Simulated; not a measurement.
# AgCl: thermal expansion from first principles

Chlorargyrite (AgCl, space group Fm3̄m, No. 225), a = 5.354 Å. Computed with LDA phonons from the program in the quasi-harmonic approximation.

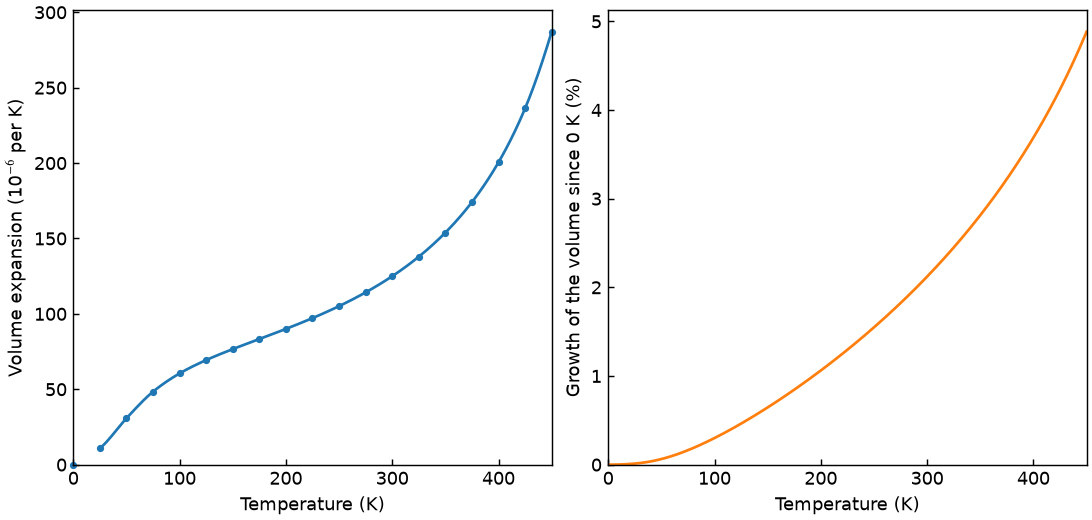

At 300 K the volume grows by 125.0 × 10⁻⁶ per kelvin, which is 41.7 × 10⁻⁶ for a length. From 0 to 450 K the volume grows by 4.88 % in all. The quasi-harmonic approximation behind this lets the phonons depend on the volume and on nothing else, which fails near melting.

Cost of the run (DFPT phonons, LDA, AgCl, 2 atoms, k-mesh 8×8×8, cutoff 420 eV, q-mesh 4×4×4): 70 s of wall time on 4 threads of Arm Neoverse V2, shared host.
